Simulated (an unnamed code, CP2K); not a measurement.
# Which run comes nearest? Aqueous K+ and acetate, 3.5 mol of salt per kg of water at 400 K (165 atoms)

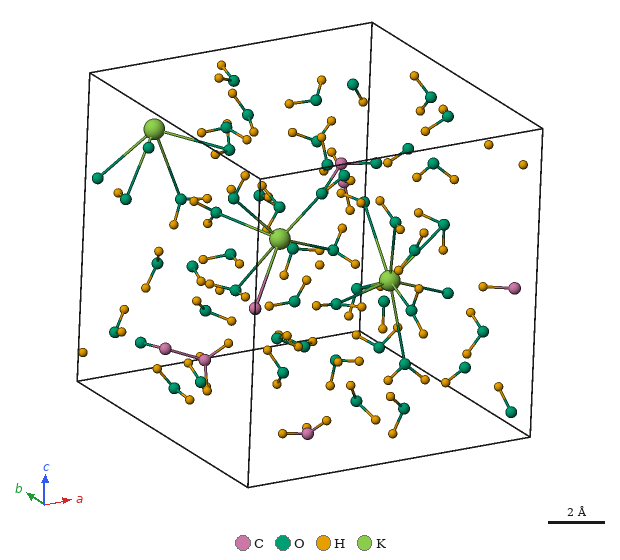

The cell (carbon pink, oxygen teal, hydrogen orange, potassium green). Bonds to atoms that aren't drawn are left out. Some periodic images of atoms are drawn too.

Density of this cell: 1.14 g/cm³. The cell holds 165 atoms: 6 C, 53 O, 103 H and 3 K. Its edges and angles: a = 11.839 Å, b = 11.839 Å, c = 11.839 Å, α = 90.0°, β = 90.0°, γ = 90.0°. 47 H2O, 3 K+, 3 acetate placed at random, at 1.14 g/cm³; overlaps pushed apart, then 10 ps at 420 K with Joung-Cheatham ions (J. Phys. Chem. B 112, 9020 (2008)); MMFF94 bonds, angles, torsions, charges and radii (Halgren, J. Comput. Chem. 17, 490 (1996)) in harmonic and 12-6 forms; SPC/E water (Berendsen, Grigera and Straatsma, J. Phys. Chem. 91, 6269 (1987)). Snapshot after 20 ps at 400 K and fixed volume. Then every atom was moved at random, 0.02 Å r.m.s. a Cartesian component (hydrogen 0.6 of that).

Geometry: as built.

The reference, a calculation:

| Property | Result |
| --- | --- |
| method | Kohn-Sham DFT, PBE, PAW, plane waves (unnamed code); cutoff 420 eV, Γ point, fermi-dirac smearing of 0.05 eV; PAW set soft_2 |
| r.m.s. force component | 0.9415 eV/Å |
| longest force | 5.334 eV/Å |
| pressure | -0.649 GPa |
| gap (highest filled to lowest empty level) | 3.785 eV |
| SCF cycles | 9 |
| time | 21 s on 4 threads of Arm Neoverse V2, shared host |
| CPU time | 79 s |

Runs, in no order:
A. CP2K PBE, DZVP-MOLOPT-SR, 300/50 Ry, diagonalisation: Kohn-Sham DFT, PBE, GTH-PBE pseudopotentials, Gaussian and plane waves, DZVP-MOLOPT-SR-GTH, diagonalisation
B. CP2K PBE, DZVP-MOLOPT-SR, 600/50 Ry, OT DIIS: Kohn-Sham DFT, PBE, GTH-PBE pseudopotentials, Gaussian and plane waves, DZVP-MOLOPT-SR-GTH, orbital transformation
C. CP2K PBE, SZV-MOLOPT-SR, 600/50 Ry, TC2 filter 1e-06, SCF 1e-06: Kohn-Sham DFT, PBE, GTH-PBE pseudopotentials, Gaussian and plane waves, SZV-MOLOPT-SR-GTH, linear-scaling purification of the density matrix
D. CP2K GFN1-xTB, diagonalisation: GFN1-xTB tight binding (the program's own implementation), diagonalisation

Q: Order them from the smallest to the largest r.m.s. force difference.

B, A, D, C.

```csv
run,"Δ force, r.m.s. (meV/Å)",share of r.m.s. force (%)
"B. CP2K PBE, DZVP-MOLOPT-SR, 600/50 Ry, OT DIIS",71.3,7.58
"A. CP2K PBE, DZVP-MOLOPT-SR, 300/50 Ry, diagonalisation",124,13.1
"D. CP2K GFN1-xTB, diagonalisation",381,40.5
"C. CP2K PBE, SZV-MOLOPT-SR, 600/50 Ry, TC2 filter 1e-06, SCF 1e-06",1814,193
```

Periodic xTB results under one method name differ between programs and library versions. The network of contacts between molecules at the start is that of the classical potential that made the cell, and needn't be the one that DFT or experiment would give. The electronic-structure runs sample only Γ, in a cell whose shortest periodic width is 12 Å.

[Logs are printed without paths, hosts, clocks, repeated set-up lines and the standing remarks that a program may print on its own settings, such as how far it seeks lower states.]

[Hosts, paths, dates, database ids (printed as entryN), source tags and the programs' standing remarks are cut or masked in the printed files.]

[The MMFF94 radii named for the starting cell were scaled by 0.96; in molecules described by MMFF94, hydrogen bound to N, O or S took a small fixed 12-6 site in their place.]
